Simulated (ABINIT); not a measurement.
Bi: positron calculation (part 1 of 2)

Bi (4 atoms in the cell), computed with Kohn-Sham DFT of a periodic cell, RPBE, JTH PAW PBE v2.0, no spin polarisation (ABINIT 10.8.3).

The structure derives from an entry of the Crystallography Open Database.

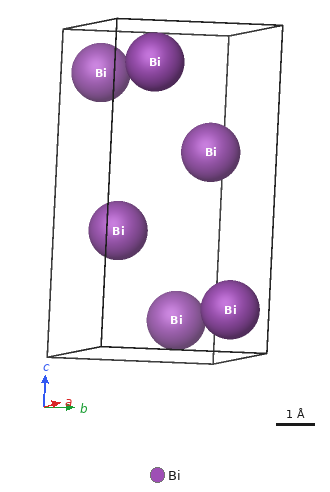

**Figure 1.** The structure as given in the input (spheres-only view of the cell of the calculation, seen at an oblique angle).

Input
```
# Datasets
ndtset 2

# Pseudopotentials
pp_dirpath "./"
pseudos "Bi.GGA_PBE-JTH.xml"

# Structure
acell 3*1.0 Angstrom
rprim
     1.1509800000     0.0000000000    -3.0929100000
     3.3362800000    -3.0554000000     0.0000000000
    -5.5215800000    -6.1108000000    -3.0929100000
ntypat 1
znucl 83
natom 4
typat 1 1 1 1
chkprim 0
chksymtnons 0
tolsym 1.0e-6
xred
   0.4602876800   0.2419389400   0.3763657600
   0.9796608500   0.2473270300   0.8734855900
   0.0057158400   0.7642637700   0.1280519000
   0.5543356300   0.7464702600   0.6220967500

# Plane-wave basis
ecut 22.0
pawecutdg 44.0

# Exchange and correlation
ixc 15

# SCF cycle
nstep 80
diemix 0.9

# Output
iomode 3
prteig 0
prtebands 0
prtwf 0

# Dataset 1: electrons
kptopt1 1
ngkpt1 6 4 2
nshiftk1 1
shiftk1 0.0 0.0 0.0
nband1 36
occopt1 7
tsmear1 0.00499791
tolvrs1 1.0e-10
prtden1 1

# Dataset 2: positron in the electrons' density
positron2 1
ixcpositron2 3
getden2 1
kptopt2 0
nkpt2 1
kpt2 0.0 0.0 0.0
nband2 1
occopt2 2
occ2 1.0
posocc2 1.0
toldfe2 1.0e-7
nline2 10
nnsclo2 2
optforces2 0
optstress2 0
prtden2 0
```

Hardware: 1 thread of Arm Neoverse V1, 24 GiB of memory available, shared host.

Command:
```bash
abinit run.abi > log 2>&1
```

What the program printed
```
.Version 10.8.3 of ABINIT
 DATASET    1 : space group P1 (#  1); Bravais aP (primitive triclinic)
================================================================================
 Values of the parameters that define the memory need for DATASET  1.
     intxc =       0    ionmov =       0      iscf =      17    lmnmax =      18
     lnmax =       6     mgfft =      72  mpssoang =       3    mqgrid =    4933
     natom =       4  nloc_mem =       2    nspden =       1   nspinor =       1
    nsppol =       1      nsym =       1    n1xccc =       1    ntypat =       1
    occopt =       7   xclevel =       2
       mpw =        4212          nfft =       86400          nkpt =          28
 PAW method is used; the additional fine FFT grid is defined by:
   mgfftf=       100    nfftf =    216000
================================================================================
================================================================================

 DATASET    2 : space group P1 (#  1); Bravais aP (primitive triclinic)
================================================================================
 Values of the parameters that define the memory need for DATASET  2.
     intxc =       0    ionmov =       0      iscf =      17    lmnmax =      18
     lnmax =       6     mgfft =      72  mpssoang =       3    mqgrid =    4933
     natom =       4  nloc_mem =       2    nspden =       1   nspinor =       1
    nsppol =       1      nsym =       1    n1xccc =       1    ntypat =       1
    occopt =       2   xclevel =       2
       mpw =        2096          nfft =       86400          nkpt =           1
 PAW method is used; the additional fine FFT grid is defined by:
   mgfftf=       100    nfftf =    216000
================================================================================
================================================================================

--------------------------------------------------------------------------------
------------- Echo of variables that govern the present computation ------------
--------------------------------------------------------------------------------
 -outvars: echo values of preprocessed input variables --------
            acell      1.8897261259E+00  1.8897261259E+00  1.8897261259E+00 Bohr
              amu      2.08980370E+02
          chkprim           0
      chksymtnons           0
           diemix      9.00000000E-01
             ecut      2.20000000E+01 Hartree
           getden1          0
           getden2          1
              ixc          15
      ixcpositron1          1
      ixcpositron2          3
           jdtset        1    2
           kptopt1          1
           kptopt2          0
         kptrlatt        6    0    0      0    4    0      0    0    2
          kptrlen1     3.32496900E+01
          kptrlen2     3.00000000E+01
            natom           4
            nband1         36
            nband2          1
           ndtset           2
            ngfft          30      40      72
          ngfftdg          40      54     100
             nkpt1         28
             nkpt2          1
            nline1          4
            nline2         10
           nnsclo1          0
           nnsclo2          2
            nstep          80
             nsym           1
           ntypat           1
           occopt1          7
           occopt2          2
        optforces1          2
        optforces2          0
        optstress1          1
        optstress2          0
        pawecutdg      4.40000000E+01 Hartree
         positron1          0
         positron2          1
           prtden1          1
           prtden2          0
        prtebands           0
           prteig           0
            prtwf           0
            rprim      1.1509800000E+00  0.0000000000E+00 -3.0929100000E+00
                       3.3362800000E+00 -3.0554000000E+00  0.0000000000E+00
                      -5.5215800000E+00 -6.1108000000E+00 -3.0929100000E+00
           shiftk1     0.00000000E+00  0.00000000E+00  0.00000000E+00
           shiftk2     5.00000000E-01  5.00000000E-01  5.00000000E-01
          spgroup           1
           toldfe1     0.00000000E+00 Hartree
           toldfe2     1.00000000E-07 Hartree
           tolsym      1.00000000E-06
           tolvrs1     1.00000000E-10
           tolvrs2     0.00000000E+00
           tsmear1     4.99791000E-03 Hartree
           tsmear2     1.00000000E-02 Hartree
            typat      1  1  1  1
           useylm           1
           xangst     -7.4117569243E-01 -3.0391161235E+00 -2.5876937911E+00
                      -2.8702982953E+00 -6.0933787508E+00 -5.7316151557E+00
                       1.8493279381E+00 -3.1176310734E+00 -4.1373158072E-01
                      -3.0649395041E-01 -6.0822740523E+00 -3.6385994724E+00
            xcart     -1.4006190699E+00 -5.7430971382E+00 -4.8900325629E+00
                      -5.4240776777E+00 -1.1514817021E+01 -1.0831182903E+01
                       3.4947233200E+00 -5.8914688903E+00 -7.8183937721E-01
                      -5.7918962553E-01 -1.1493832182E+01 -6.8759564848E+00
             xred      4.6028768000E-01  2.4193894000E-01  3.7636576000E-01
                       9.7966085000E-01  2.4732703000E-01  8.7348559000E-01
                       5.7158400000E-03  7.6426377000E-01  1.2805190000E-01
                       5.5433563000E-01  7.4647026000E-01  6.2209675000E-01
            znucl       83.00000

================================================================================

 chkinp: Checking input parameters for consistency, jdtset=   1.

 chkinp: Checking input parameters for consistency, jdtset=   2.

================================================================================
== DATASET  1 ==================================================================

--- !DatasetInfo
iteration_state: {dtset: 1, }
dimensions: {natom: 4, nkpt: 28, mband: 36, nsppol: 1, nspinor: 1, nspden: 1, mpw: 4212, }
cutoff_energies: {ecut:  22.0, pawecutdg:  44.0, }
electrons: {nelect:   6.00000000E+01, charge:   0.00000000E+00, occopt:   7.00000000E+00, tsmear:   4.99791000E-03, }
meta: {optdriver: 0, ionmov: 0, optcell: 0, iscf: 17, paral_kgb: 0, }
...

 Exchange-correlation functional for the present dataset will be:
  GGA: RPBE functional - ixc=15
  Hammer, L. B. Hansen, and J. K. Norskov, PRB 59, 7413 (1999)

 Real(R)+Recip(G) space primitive vectors, cartesian coordinates (Bohr,Bohr^-1):
 R(1)=  2.1750370  0.0000000 -5.8447528  G(1)=  0.0396532  0.0432985 -0.1563373
 R(2)=  6.3046555 -5.7738692  0.0000000  G(2)=  0.0793065 -0.0865970  0.0295127
 R(3)=-10.4342740-11.5477384 -5.8447528  G(3)= -0.0396532 -0.0432985 -0.0147564
 Unit cell volume ucvol=  8.5104876E+02 bohr^3
 Angles (23,13,12)=  8.96409568E+01  8.36504302E+01  7.50956814E+01 degrees

 Coarse grid specifications (used for wave-functions):

 getcut: wavevector=  0.0000  0.0000  0.0000  ngfft=  30  40  72
         ecut(hartree)=     22.000   => boxcut(ratio)=   2.05255

 Fine grid specifications (used for densities):

 getcut: wavevector=  0.0000  0.0000  0.0000  ngfft=  40  54 100
         ecut(hartree)=     44.000   => boxcut(ratio)=   2.01447

--- Pseudopotential description ------------------------------------------------
- pspini: atom type   1  psp file is ./Bi.GGA_PBE-JTH.xml
 Pseudopotential format is: paw10
 basis_size (lnmax)=  6 (lmn_size= 18), orbitals=   0   0   1   1   2   2
 Spheres core radius: rc_sph= 2.41230754
 Shapefunction is BESSEL type: shapef(r,l)=aa(1,l)*jl(q(1,l)*r)+aa(2,l)*jl(q(2,l)*r)
 Radius for shape functions =  2.20555141
 Compensation charge density is not taken into account in XC energy/potential

   6.71142992E+03                                ecore*ucvol(ha*bohr**3)
--------------------------------------------------------------------------------

================================================================================

--- !BeginCycle
iteration_state: {dtset: 1, }
solver: {iscf: 17, nstep: 80, nline: 4, wfoptalg: 10, }
tolerances: {tolvrs: 1.00E-10, }
...

     iter   Etot(hartree)      deltaE(h)  residm     nres2
 ETOT  1  -282.71761611898    -2.827E+02 1.881E+01 6.816E+00
 ETOT  2  -288.35427104742    -5.637E+00 2.905E-01 2.940E+00
 ETOT  3  -288.37191288059    -1.764E-02 1.160E-01 8.838E-01
 ETOT  4  -288.37251681367    -6.039E-04 1.151E-01 3.273E-01
 ETOT  5  -288.37190950425     6.073E-04 5.748E-03 7.765E-02
 ETOT  6  -288.37167982052     2.297E-04 3.304E-03 1.384E-02
 ETOT  7  -288.37172370903    -4.389E-05 5.011E-03 5.207E-03
 ETOT  8  -288.37175978536    -3.608E-05 2.481E-03 4.766E-04
 ETOT  9  -288.37177853309    -1.875E-05 3.604E-03 6.417E-04
 ETOT 10  -288.37180270407    -2.417E-05 1.494E-03 4.244E-05
 ETOT 11  -288.37180818653    -5.482E-06 1.801E-03 1.140E-05
 ETOT 12  -288.37180826238    -7.585E-08 1.322E-03 1.484E-06
 ETOT 13  -288.37180831283    -5.045E-08 7.417E-04 1.969E-06
 ETOT 14  -288.37180833789    -2.506E-08 9.942E-04 1.527E-06
 ETOT 15  -288.37180837346    -3.557E-08 6.941E-04 4.145E-07
 ETOT 16  -288.37180837712    -3.661E-09 6.616E-04 8.003E-08
 ETOT 17  -288.37180838014    -3.018E-09 1.318E-03 1.786E-07
 ETOT 18  -288.37180838072    -5.781E-10 7.505E-04 1.596E-07
 ETOT 19  -288.37180838071     1.199E-11 1.953E-03 1.552E-07
 ETOT 20  -288.37180838049     2.124E-10 9.168E-04 1.111E-07
 ETOT 21  -288.37180838010     3.969E-10 2.056E-03 3.339E-08
 ETOT 22  -288.37180838009     4.604E-12 7.878E-04 2.745E-08
 ETOT 23  -288.37180837994     1.497E-10 1.543E-03 9.009E-10
 ETOT 24  -288.37180837996    -1.268E-11 5.056E-04 1.802E-09
 ETOT 25  -288.37180837996    -6.196E-12 9.039E-04 3.165E-10
 ETOT 26  -288.37180837997    -5.400E-12 2.694E-04 7.904E-10
 ETOT 27  -288.37180837997     7.390E-13 4.587E-04 3.749E-11

 At SCF step   27       nres2   =  3.75E-11 < tolvrs=  1.00E-10 =>converged.

 Cartesian components of stress tensor (hartree/bohr^3)
  sigma(1 1)= -2.29964065E-04  sigma(3 2)=  1.94041586E-06
  sigma(2 2)= -1.74879940E-04  sigma(3 1)=  1.85744379E-07
  sigma(3 3)= -1.55416468E-04  sigma(2 1)= -2.49439431E-05

--- !ResultsGS
iteration_state: {dtset: 1, }
comment   : Summary of ground state results
lattice_vectors:
- [  2.1750370,   0.0000000,  -5.8447528, ]
- [  6.3046555,  -5.7738692,   0.0000000, ]
- [-10.4342740, -11.5477384,  -5.8447528, ]
lattice_lengths: [   6.23634,    8.54905,   16.62485, ]
lattice_angles: [ 89.641,  83.650,  75.096, ] # degrees, (23, 13, 12)
lattice_volume:   8.5104876E+02
convergence: {deltae:  7.390E-13, res2:  3.749E-11, residm:  4.587E-04, diffor: null, }
etotal    :  -2.88371808E+02
entropy   :   0.00000000E+00
fermie    :   2.83852599E-01
cartesian_stress_tensor: # hartree/bohr^3
- [ -2.29964065E-04,  -2.49439431E-05,   1.85744379E-07, ]
- [ -2.49439431E-05,  -1.74879940E-04,   1.94041586E-06, ]
- [  1.85744379E-07,   1.94041586E-06,  -1.55416468E-04, ]
pressure_GPa:   5.4945E+00
xred      :
- [  4.6029E-01,   2.4194E-01,   3.7637E-01, Bi]
- [  9.7966E-01,   2.4733E-01,   8.7349E-01, Bi]
- [  5.7158E-03,   7.6426E-01,   1.2805E-01, Bi]
- [  5.5434E-01,   7.4647E-01,   6.2210E-01, Bi]
cartesian_forces: # hartree/bohr
- [  4.56074588E-03,  -4.69356272E-03,   8.18381029E-04, ]
- [  5.26852741E-04,  -2.00445735E-03,  -1.63791589E-03, ]
- [ -1.83986221E-03,   6.93084514E-03,  -9.62629263E-04, ]
- [ -3.24773641E-03,  -2.32825067E-04,   1.78216413E-03, ]
force_length_stats: {min:   2.64162668E-03, max:   7.23521682E-03, mean:   5.04603994E-03, }
...

 Integrated electronic density in atomic spheres:
 ------------------------------------------------
 Atom  Sphere_radius  Integrated_density
    1        2.41231         12.16679365
    2        2.41231         12.15421693
    3        2.41231         12.16920387
    4        2.41231         12.16231255

================================================================================

 ----iterations are completed or convergence reached----

 Mean square residual over all n,k,spin=   46.703E-08; max=  45.870E-05
 reduced coordinates (array xred) for    4 atoms
       0.460287680000      0.241938940000      0.376365760000
       0.979660850000      0.247327030000      0.873485590000
       0.005715840000      0.764263770000      0.128051900000
       0.554335630000      0.746470260000      0.622096750000
 rms dE/dt=  3.0685E-02; max dE/dt=  5.5210E-02; dE/dt below (all hartree)
    1      -0.005134158963     -0.055828138831     -0.001830143158
    2      -0.010716740619     -0.014869289622     -0.027224252325
    3      -0.001622164650      0.051643300608      0.055210214608
    4       0.017482652739      0.019157367625     -0.026161481207

 cartesian coordinates (angstrom) at end:
    1     -0.74117569243120    -3.03911612348400    -2.58769379111040
    2     -2.87029829525080    -6.09337875083400    -5.73161515574040
    3      1.84932793809680    -3.11763107337800    -0.41373158072340
    4     -0.30649395041480    -6.08227405230400    -3.63859947242580

 cartesian forces (hartree/bohr) at end:
    1      0.00456074587983    -0.00469356272409     0.00081838102931
    2      0.00052685274075    -0.00200445734686    -0.00163791589288
    3     -0.00183986220867     0.00693084513797    -0.00096262926310
    4     -0.00324773641190    -0.00023282506701     0.00178216412666
 frms,max,avg= 3.1172149E-03 6.9308451E-03  -2.198E-06  2.070E-06 -4.078E-07 h/b
```

Timing: the ABINIT run behind this (4 atoms in its input) took 5.9 min (wall time) on one thread of Arm Neoverse V1. The machine was shared with other jobs.
